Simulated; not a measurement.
# CsHgF3 (Pm-3m): V_F, q = 0

Aim: the structure, spin and electronic states of V_F in CsHgF3 (Pm-3m) with charge 0. The model is a cell of 40 host atoms with 1 F taken out.

Main program and level: unnamed code; plane-wave PAW DFT, PBEsol; relaxation and single points of a defect supercell.

## Step 1: Starting point

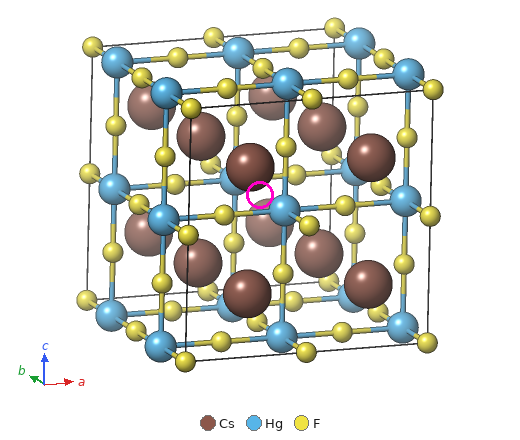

Start, viewed slightly off an axis; caesium brown, mercury blue, fluorine yellow. A ring marks the centre wherever it is empty. Some periodic images of atoms are drawn too.

The cell holds 39 atoms: 8 Cs, 8 Hg and 23 F. Its edges and angles: a = 9.143 Å, b = 9.143 Å, c = 9.143 Å, α = 90.0°, β = 90.0°, γ = 90.0°. It derives from CsHgF3 (space group Pm-3m). Nearest the centre at fractional (0.250, 0.500, 0.250): Hg2 at 2.29 Å, Hg12 at 2.29 Å, F13 at 3.23 Å, F3 at 3.23 Å, F9 at 3.23 Å, Cs11 at 3.23 Å, F4 at 3.23 Å, Cs15 at 3.23 Å.

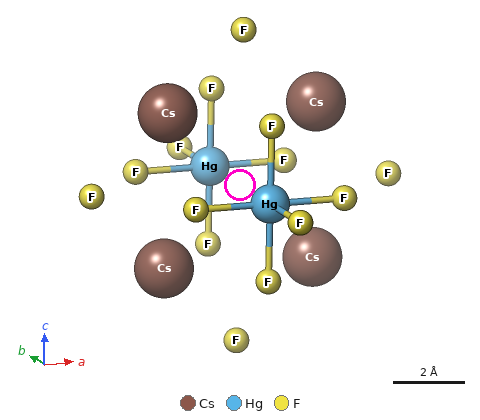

The atoms within 5 Å of the centre. A ring marks the centre wherever it is empty.

Structure file:

```xyz
39
Lattice="9.1429 0.0000 0.0000 0.0000 9.1429 0.0000 0.0000 0.0000 9.1429" Properties=species:S:1:pos:R:3 pbc="T T T"
Cs    0.0000    0.0000    0.0000
Hg    2.2857    2.2857    2.2857
F     0.0000    2.2857    2.2857
F     2.2857    2.2857    0.0000
F     2.2857    0.0000    2.2857
Cs    0.0000    0.0000    4.5715
Hg    2.2857    2.2857    6.8572
F     0.0000    2.2857    6.8572
F     2.2857    2.2857    4.5715
F     2.2857    0.0000    6.8572
Cs    0.0000    4.5715    0.0000
Hg    2.2857    6.8572    2.2857
F     0.0000    6.8572    2.2857
F     2.2857    6.8572    0.0000
Cs    0.0000    4.5715    4.5715
Hg    2.2857    6.8572    6.8572
F     0.0000    6.8572    6.8572
F     2.2857    6.8572    4.5715
F     2.2857    4.5715    6.8572
Cs    4.5715    0.0000    0.0000
Hg    6.8572    2.2857    2.2857
F     4.5715    2.2857    2.2857
F     6.8572    2.2857    0.0000
F     6.8572    0.0000    2.2857
Cs    4.5715    0.0000    4.5715
Hg    6.8572    2.2857    6.8572
F     4.5715    2.2857    6.8572
F     6.8572    2.2857    4.5715
F     6.8572    0.0000    6.8572
Cs    4.5715    4.5715    0.0000
Hg    6.8572    6.8572    2.2857
F     4.5715    6.8572    2.2857
F     6.8572    6.8572    0.0000
F     6.8572    4.5715    2.2857
Cs    4.5715    4.5715    4.5715
Hg    6.8572    6.8572    6.8572
F     4.5715    6.8572    6.8572
F     6.8572    6.8572    4.5715
F     6.8572    4.5715    6.8572
```

Known beforehand: the electronic dielectric constant, 3.33, and the static one, 15.26, computed on the host (DFPT, PBEsol).

The cell's shortest repeat is 9.1 Å.

The run is spin-polarised, with the moment locked to 1 μB.

## Step 2: Geometry, PBEsol

The atoms start from small random displacements, which break the site symmetry. Forces are taken at the zone centre alone. The electron count is odd, so at least one spin is unpaired; this run locks the moment at 1 μB.

q0_M1.relax/input.yaml

```yaml
crystal:
  lattice:
    - [4.57145785, 0.0, 0.0]
    - [0.0, 4.57145785, 0.0]
    - [0.0, 0.0, 4.57145785]
  atoms:
    - { symbol: Cs, position: [0.0, 0.0, 0.0] }
    - { symbol: Hg, position: [0.5, 0.5, 0.5] }
    - { symbol: F, position: [0.0, 0.5, 0.5] }
    - { symbol: F, position: [0.5, 0.5, 0.0] }
    - { symbol: F, position: [0.5, 0.0, 0.5] }
  supercell: [2, 2, 2]
  defects: [{ vacancy: 14 }]
basis:
  ecutwfc: 420
  xc_grid: 2
hamiltonian:
  xc: pbesol
kpoints:
  mp_grid: { grid: [1, 1, 1] }
magnetization:
  spin_polarized: true
  initial_magnetization: 1
  spin_locking: { lock_magnetization: hard }
scf:
  occupations: { method: fixed }
  max_iter: 80
output:
  forces: true
  charged_corrections: { epsilon: 3.33, static_epsilon: 15.26 }
relax:
  f_tol: 0.02
  max_steps: 80
  random_displacement: { seed: 1328 }
checkpoint:
  write: "../q0_M1.relax.run"
  compress: false
  write_wavefunctions: true
  write_every: 100000
```

On the command line:

```
$ dft run input.yaml --threads 4 --pin off --max-ram 6594MiB --backend cpu --events-out ev --progress --plain --runs-dir out
```

Numbers of over 12 decimals in the logs are rounded to 6 here.

The log of the run:

```text
[... repeated set-up lines and file paths are left out, and long positions are rounded to six places ...]
Engine: dft, aarch64-unknown-linux-gnu
Pseudopotentials: kind: paw
Pseudopotential: Cs, paw, valence charge 9, recommended cutoff 420 eV (normal), Cs.paw
Pseudopotential: Hg, paw, valence charge 20, recommended cutoff 420 eV (normal), Hg.paw
Pseudopotential: F, paw, valence charge 7, recommended cutoff 420 eV (normal), F.paw
Functional definition: PBEsol
  exchange = pbesol_x
  correlation = pbesol_c
Crystal: 39 atoms, lattice volume = 764.283 Å³
Basis set: ecut = 420 eV, 14939 PW (Γ), exchange–correlation on 128×128×128 points (8 copies of the dense FFT grid, shifted against one another)
Bands: 237, of which v1, the nominal top of the filled ones, is band 197 counted from 1 (196 counted from 0)
Symmetry: 1 space group operations
k-points: 1
Non-local potential: Cs, projectors of the file, l = 0: 3, l = 1: 2, l = 2: 2, l = 3: 2
Non-local potential: Hg, projectors of the file, l = 0: 3, l = 1: 2, l = 2: 2, l = 3: 1
Non-local potential: F, projectors of the file, l = 0: 2, l = 1: 2, l = 2: 1
PAW form: soft (Blöchl's): semilocal exchange-correlation on the pseudo side does not see the compensation charge
PAW frozen core: Cs, regenerated for the run's functional, and the local potential with it (the file was generated under x = pbe(κ = 0.804, μ = 0.219515), c = pbe(β = 0.066725))
PAW frozen core: Hg, regenerated for the run's functional, and the local potential with it (the file was generated under x = pbe(κ = 0.804, μ = 0.219515), c = pbe(β = 0.066725))
PAW frozen core: F, regenerated for the run's functional, and the local potential with it (the file was generated under x = pbe(κ = 0.804, μ = 0.219515), c = pbe(β = 0.066725))
PAW one-centre angular grid: Cs, 194 points (default); XC on 64 Gauss nodes
PAW one-centre angular grid: Hg, 590 points (default); XC on 64 Gauss nodes
PAW one-centre angular grid: F, 110 points (default); XC on 64 Gauss nodes
Initial density: superposition of atomic densities (chi_scale 0.1, normalization cell, long waves kept (reshape's long-wave potential 0.25 eV rms))
Starting moments: Σ|m| = 1 μB on 39 of 39 sites
Initial wavefunctions: pseudopotential atomic-orbital guess
Functional: x = pbesol(κ = 0.804, μ = 0.123457), c = pbesol(β = 0.046)
SCF iter   1: F=—  HF=-172524.511020 eV  |F-HF|=—  |Δ(HF+E_count)|=         —  Δρ=1.03e-1 (↑1.00e-1 ↓1.03e-1)  dr2=2.80e2  dr2_m=1.42e-1  M=1.000 μB ∫|m|=1.097 μB  β_m=0.30  ethr=3.10e-3  ⟨swp⟩=4.0  Hψ=1406  notcnv=0  defer=76
preconditioner: auto → Resta (q_TF=auto, 2.442 Å⁻¹)  ε∞=4.5  [insulator: Δε(μ)=0.087 eV  Ē_g=12.828 eV  n_scr=178 (ndim 8)  ℏωp=24.1 eV  f_vac=0.035  ε∞_Penn≈4.5]
spin=Collinear: Resta preconditioning applied to the charge; magnetization (m = ρ↑ − ρ↓) channel mixes plain (no charge-response kernel on spin).
SCF iter   2: F=—  HF=-172462.101397 eV  |F-HF|=—  |Δ(HF+E_count)|=    6.24e1  Δρ=2.82e-2 (↑2.58e-2 ↓2.82e-2)  dr2=2.83e1  dr2_m=1.09e-1  M=1.000 μB ∫|m|=1.101 μB  β_m=0.35  ethr=3.10e-3  ⟨swp⟩=4.0  Hψ=1058  notcnv=0  defer=76
SCF iter   3: F=—  HF=-172455.637425 eV  |F-HF|=—  |Δ(HF+E_count)|=    6.46e0  Δρ=1.42e-2 (↑1.23e-2 ↓1.42e-2)  dr2=6.22e0  dr2_m=4.34e-2  M=1.000 μB ∫|m|=1.029 μB  β_m=0.51  ethr=3.10e-3  ⟨swp⟩=2.0  Hψ=734  notcnv=0  defer=70
SCF iter   4: F=—  HF=-172454.441520 eV  |F-HF|=—  |Δ(HF+E_count)|=    1.20e0  Δρ=9.97e-3 (↑7.47e-3 ↓9.97e-3)  dr2=2.62e0  dr2_m=3.16e-2  M=1.000 μB ∫|m|=1.033 μB  β_m=0.54  ethr=1.58e-3  ⟨swp⟩=2.5  Hψ=834  notcnv=0  defer=69
SCF iter   5: F=—  HF=-172453.862253 eV  |F-HF|=—  |Δ(HF+E_count)|=   5.79e-1  Δρ=3.91e-3 (↑2.48e-3 ↓3.91e-3)  dr2=3.90e-1  dr2_m=1.59e-2  M=1.000 μB ∫|m|=1.049 μB  β_m=0.64  ethr=6.66e-4  ⟨swp⟩=2.0  Hψ=695  notcnv=0  defer=77
SCF iter   6: F=—  HF=-172453.784225 eV  |F-HF|=—  |Δ(HF+E_count)|=   7.80e-2  Δρ=2.04e-3 (↑2.04e-3 ↓2.03e-3)  dr2=1.08e-1  dr2_m=9.30e-4  M=1.000 μB ∫|m|=1.070 μB  β_m=0.63  ethr=9.91e-5  ⟨swp⟩=2.0  Hψ=825  notcnv=0  defer=77
SCF iter   7: F=—  HF=-172453.771341 eV  |F-HF|=—  |Δ(HF+E_count)|=   1.29e-2  Δρ=9.30e-4 (↑8.43e-4 ↓9.30e-4)  dr2=2.09e-2  dr2_m=2.54e-4  M=1.000 μB ∫|m|=1.080 μB  β_m=0.66  ethr=2.74e-5  ⟨swp⟩=2.0  Hψ=723  notcnv=0  defer=77
SCF iter   8: F=—  HF=-172453.771362 eV  |F-HF|=—  |Δ(HF+E_count)|=   2.07e-5  Δρ=2.83e-4 (↑2.83e-4 ↓2.68e-4)  dr2=2.12e-3  dr2_m=2.05e-5  M=1.000 μB ∫|m|=1.084 μB  β_m=0.71  ethr=5.33e-6  ⟨swp⟩=2.0  Hψ=713  notcnv=0  defer=77
SCF iter   9: F=—  HF=-172453.773186 eV  |F-HF|=—  |Δ(HF+E_count)|=   1.82e-3  Δρ=1.48e-4 (↑1.42e-4 ↓1.48e-4)  dr2=4.73e-4  dr2_m=1.46e-6  M=1.000 μB ∫|m|=1.085 μB  β_m=0.65  ethr=5.41e-7  ⟨swp⟩=2.0  Hψ=813  notcnv=0  defer=77
SCF iter  10: F=—  HF=-172453.773168 eV  |F-HF|=—  |Δ(HF+E_count)|=   1.82e-5  Δρ=4.74e-5 (↑4.59e-5 ↓4.74e-5)  dr2=5.97e-5  dr2_m=4.26e-7  M=1.000 μB ∫|m|=1.085 μB  β_m=0.69  ethr=1.20e-7  ⟨swp⟩=2.0  Hψ=735  notcnv=0  defer=77
SCF iter  11: F=—  HF=-172453.773192 eV  |F-HF|=—  |Δ(HF+E_count)|=   2.43e-5  Δρ=1.82e-5 (↑1.82e-5 ↓1.82e-5)  dr2=1.22e-5  dr2_m=5.28e-8  M=1.000 μB ∫|m|=1.085 μB  β_m=0.79  ethr=1.52e-8  ⟨swp⟩=2.0  Hψ=735  notcnv=0  defer=77
SCF iter  12: F=-172453.773201 eV  HF=-172453.773204 eV  |F-HF|=3.02e-6  |Δ(HF+E_count)|=   1.17e-5  Δρ=1.66e-5 (↑1.60e-5 ↓1.66e-5)  dr2=5.91e-6  dr2_m=6.28e-9  M=1.000 μB ∫|m|=1.085 μB  ethr=2.54e-9  ⟨swp⟩=3.0  Hψ=1204  notcnv=0
SCF 1 converged in 12 iterations: F = -172453.773201 eV  dr2 = 5.91e-6
  greatest PAW one-centre occupation: 1.000 electrons in one spin orbital (limit 2), on the Hg atom at site 11 (counted from 0), in its partial waves of l = 0
relax step   1: F+E_penalty+E_count = -172453.77320082 eV  Δ(F+E_penalty+E_count) = +0.000e0 eV  max|allowed force component| = 8.993e-1 eV/Å  Δτ_max = 0.0000 Å  (12 SCF iters, dr2 threshold 1.00e-5 eV, accepted)
[... the SCF cycles and remarks between the steps are left out from here to the last step ...]
relax step   2: F+E_penalty+E_count = -172454.20413652 eV  Δ(F+E_penalty+E_count) = -4.309e-1 eV  max|allowed force component| = 3.683e-1 eV/Å  Δτ_max = 0.1945 Å  (8 SCF iters, dr2 threshold 5.05e-5 eV, accepted)
relax step   3: F+E_penalty+E_count = -172454.24825369 eV  Δ(F+E_penalty+E_count) = -4.412e-2 eV  max|allowed force component| = 3.798e-1 eV/Å  Δτ_max = 0.2000 Å  (9 SCF iters, dr2 threshold 8.48e-6 eV, accepted)
relax step   4: F+E_penalty+E_count = -172454.33619568 eV  Δ(F+E_penalty+E_count) = -8.794e-2 eV  max|allowed force component| = 6.867e-2 eV/Å  Δτ_max = 0.0961 Å  (7 SCF iters, dr2 threshold 2.42e-5 eV, accepted)
[...]
iter 7 did not close the SCF: its close was put off for a magnetic moment that had not settled (scf_convergence_deferred on its scf_iter line)
SCF iter   7: F=-172454.347060 eV  HF=-172454.347060 eV  |F-HF|=1.25e-8  |Δ(HF+E_count)|=   9.60e-8  Δρ=2.03e-6 (↑2.03e-6 ↓2.01e-6)  dr2=7.82e-8  dr2_m=1.16e-9  M=1.000 μB ∫|m|=1.062 μB  β_m=0.76  ethr=2.54e-11  ⟨swp⟩=2.0  Hψ=1603  notcnv=0
SCF iter   8: F=-172454.347060 eV  HF=-172454.347060 eV  |F-HF|=5.36e-9  |Δ(HF+E_count)|=   3.37e-8  Δρ=7.73e-7 (↑7.46e-7 ↓7.73e-7)  dr2=1.24e-8  dr2_m=8.85e-11  M=1.000 μB ∫|m|=1.062 μB  ethr=1.99e-11  ⟨swp⟩=1.0  Hψ=1217  notcnv=0
SCF 11 converged in 8 iterations: F = -172454.347060 eV  dr2 = 1.24e-8
relax step  11: F+E_penalty+E_count = -172454.34705984 eV  Δ(F+E_penalty+E_count) = -5.267e-4 eV  max|allowed force component| = 6.889e-3 eV/Å  Δτ_max = 0.0110 Å  (8 SCF iters, accepted)
NSCF: frozen V_eff on 1 k-points
the band table was solved once a step of the walk had ended and its energy, with any forces and stress, was formed, with the checks that follow a solve (1946 applications of the Hamiltonian). They found nothing against the state; [...]
SCF converged after 8 iterations
Stability checked in part: among states of this total moment the steps that led to this state did not find it unstable. No probe was made; neither looks for a lower state of another moment (fixed_total_moment; see scf.lower_state_search)
Magnetization: 1.0000 μB (197.0000 up, 196.0000 down)
Absolute magnetization: 1.0709 μB (∫|ρ↑−ρ↓|, with the PAW one-centre terms)
Spin contamination: 0.0004 ħ² per cell (⟨S²⟩ above its minimum at these occupations)
Per-site moments (μB) at R_I (Å): [(0.000994913, 1.320691), (0.017423, 0.919153), (0.00244361, 0.919253), [... 36 left out ...]
Free energy (F): -172454.347060 eV
Harris-Foulkes:  -172454.347060 eV  (|F-HF|=5.36e-9)
Internal energy: -172454.347060 eV  (E = F + TS)
E sigma→0 (E₀):  -172454.347060 eV
Fermi energy:    6.096769 (↑ 6.096769, ↓ 5.591539) eV
--- Per-component energies (eV) ---
  E_band       = -4858.986101
  E_kinetic    = 10685.379885
  E_local      = -45875.388430  (includes V_loc(G=0)·N_el)
  E_nonlocal   = 2585.304067
  E_hartree    = 19194.137303
  E_xc         = -4930.333859
  E_vxc        = -5420.073936  (∫ρ·V_xc dr)
  E_paw        = -122723.054021  (= ΣΔE_a)
  E_vpaw       = -5222.526835  (= ΣTr[D̂ρ^β])
  E_aug_tail   = 0.053299  (compensation charges beyond the density's cutoff)
  E_ewald      = -31395.203975
  E_core_change = 4.758671  (= ΣΔE_core)
  E_smearing   = -0.000000  (= −TS)
  E_closure    = -0.000000  (closes the sum)
  Σ components = -172454.347060   (vs F -172454.347060, Δ=0.00e0)
--- Forces (eV/Å), atoms counted from 1 ---
  atom   1  Cs    -0.00141442     0.00005187    -0.00004170
  atom   2  Hg    -0.00131834    -0.00255574     0.00134251
  atom   3  F     -0.00361121    -0.00129975    -0.00029998
  atom   4  F      0.00076496     0.00286939    -0.00111838
  atom   5  F      0.00186930     0.00012070    -0.00136008
  atom   6  Cs    -0.00116639     0.00026685     0.00065950
  atom   7  Hg    -0.00083792    -0.00227069     0.00354370
  atom   8  F      0.00555574     0.00021077     0.00026579
  atom   9  F     -0.00058284     0.00153104    -0.00403866
  atom  10  F     -0.00072358     0.00047233     0.00044420
  atom  11  Cs    -0.00011859     0.00025914     0.00043913
  atom  12  Hg     0.00179280     0.00207086    -0.00067026
  atom  13  F     -0.00361347    -0.00078841     0.00040754
  atom  14  F     -0.00026374    -0.00138163     0.00024558
  atom  15  Cs     0.00005042    -0.00027652     0.00005592
  atom  16  Hg    -0.00059597     0.00143872     0.00294381
  atom  17  F     -0.00573112    -0.00075605    -0.00012160
  atom  18  F     -0.00003647     0.00020210    -0.00253321
  atom  19  F      0.00080534     0.00054075    -0.00102376
  atom  20  Cs     0.00056941     0.00019747    -0.00040548
  atom  21  Hg     0.00065877     0.00365525     0.00071076
  atom  22  F      0.00326690     0.00015432     0.00109498
  atom  23  F     -0.00058783    -0.00168208     0.00081682
  atom  24  F      0.00022636    -0.00215844    -0.00009494
  atom  25  Cs     0.00144797    -0.00028143     0.00045413
  atom  26  Hg     0.00094129     0.00068893     0.00093280
  atom  27  F     -0.00602838    -0.00183812     0.00016877
  atom  28  F      0.00030653    -0.00133928    -0.00251514
  atom  29  F      0.00120554     0.00253392     0.00006875
  atom  30  Cs     0.00008796    -0.00009603     0.00059356
  atom  31  Hg     0.00114297    -0.00382267    -0.00006739
  atom  32  F     -0.00040348    -0.00194659     0.00046595
  atom  33  F      0.00042532     0.00090475    -0.00615040
  atom  34  F      0.00024573     0.00294046     0.00004552
  atom  35  Cs     0.00035919    -0.00010386    -0.00073673
  atom  36  Hg    -0.00096676    -0.00421341     0.00196335
  atom  37  F      0.00688846     0.00159099    -0.00004151
  atom  38  F     -0.00013657     0.00151196     0.00321331
  atom  39  F     -0.00048153     0.00260053     0.00034450
  max |Σ_I F_I| component: 7.65e-6 eV/Å
--- Band table (eV) ---
  k-point 0 ↑: bands = ["-107.0034", "-107.0002", "-106.9527", "-106.9415", [... 229 left out ...] "14.4632", "14.6172", "14.6235", "14.6697"]
  k-point 0 ↓: bands = ["-106.9999", "-106.9969", "-106.9332", "-106.9223", [... 229 left out ...] "14.4791", "14.6349", "14.6407", "14.6830"]
--- Relaxed structure (11 steps of the walk, 11 accepted, 0 SCFs on fresh bases) ---
  F+E_penalty+E_count = -172454.34705984 eV   max|allowed force component| = 6.889e-3 eV/Å
  atoms:
    - { symbol: Cs, position: [0.001797, 0.000984, 0.000304] }
    - { symbol: Hg, position: [0.250186, 0.254967, 0.250925] }
    - { symbol: F, position: [0.006919, 0.270149, 0.251081] }
    - { symbol: F, position: [0.249993, 0.267487, 0.005377] }
    - { symbol: F, position: [0.248495, 0.000859, 0.252465] }
    - { symbol: Cs, position: [0.001622, 0.000982, 0.501400] }
    - { symbol: Hg, position: [0.250219, 0.251710, 0.750792] }
    - { symbol: F, position: [0.007791, 0.246417, 0.750597] }
    - { symbol: F, position: [0.250647, 0.269087, 0.496438] }
    - { symbol: F, position: [0.250784, -0.006700, 0.750323] }
    - { symbol: Cs, position: [-0.007003, 0.500926, -0.008099] }
    - { symbol: Hg, position: [0.250188, 0.746762, 0.250960] }
    - { symbol: F, position: [0.005595, 0.731432, 0.250713] }
    - { symbol: F, position: [0.250442, 0.734356, 0.006691] }
    - { symbol: Cs, position: [-0.007088, 0.500937, 0.509853] }
    - { symbol: Hg, position: [0.250220, 0.749682, 0.750810] }
    - { symbol: F, position: [-0.004194, 0.753759, 0.750940] }
    - { symbol: F, position: [0.250285, 0.732640, 0.495145] }
    - { symbol: F, position: [0.249550, 0.507213, 0.751699] }
    - { symbol: Cs, position: [0.498748, 0.000955, 0.000387] }
    - { symbol: Hg, position: [0.750272, 0.252369, 0.250852] }
    - { symbol: F, position: [0.493525, 0.268461, 0.250419] }
    - { symbol: F, position: [0.750554, 0.249570, -0.007619] }
    - { symbol: F, position: [0.750672, 0.013175, 0.250823] }
    - { symbol: Cs, position: [0.498710, 0.001031, 0.501394] }
    - { symbol: Hg, position: [0.750210, 0.249193, 0.750869] }
    - { symbol: F, position: [0.492654, 0.247698, 0.751050] }
    - { symbol: F, position: [0.750024, 0.249323, 0.509370] }
    - { symbol: F, position: [0.749196, -0.002134, 0.751103] }
    - { symbol: Cs, position: [0.507459, 0.500948, -0.008076] }
    - { symbol: Hg, position: [0.750291, 0.750291, 0.250904] }
    - { symbol: F, position: [0.494921, 0.733061, 0.250847] }
    - { symbol: F, position: [0.750179, 0.754920, 0.012244] }
    - { symbol: F, position: [0.749523, 0.490771, 0.250960] }
    - { symbol: Cs, position: [0.507538, 0.500937, 0.509847] }
    - { symbol: Hg, position: [0.750218, 0.752622, 0.750878] }
    - { symbol: F, position: [0.504598, 0.752345, 0.750791] }
    - { symbol: F, position: [0.750373, 0.754998, 0.489582] }
    - { symbol: F, position: [0.750584, 0.504320, 0.750891] }
```

It took 87 s on 4 threads of Arm Neoverse V2, shared host; peak memory 1.4 GiB.

(Continued in part 2 of 3.)

[Logs are printed without paths, hosts, clocks, repeated set-up lines and the standing remarks that a program may print on its own settings, such as how far it seeks lower states.]

[Hosts, paths, dates, database ids (printed as entryN), source tags and the programs' standing remarks are cut or masked in the printed files.]

[A defect's name tells the site on which it was built; relaxed atoms can leave that site.]

[For some hosts the program warned that the k-mesh of the response run may be too coarse for force constants and the static dielectric constant; such warnings are not shown here.]
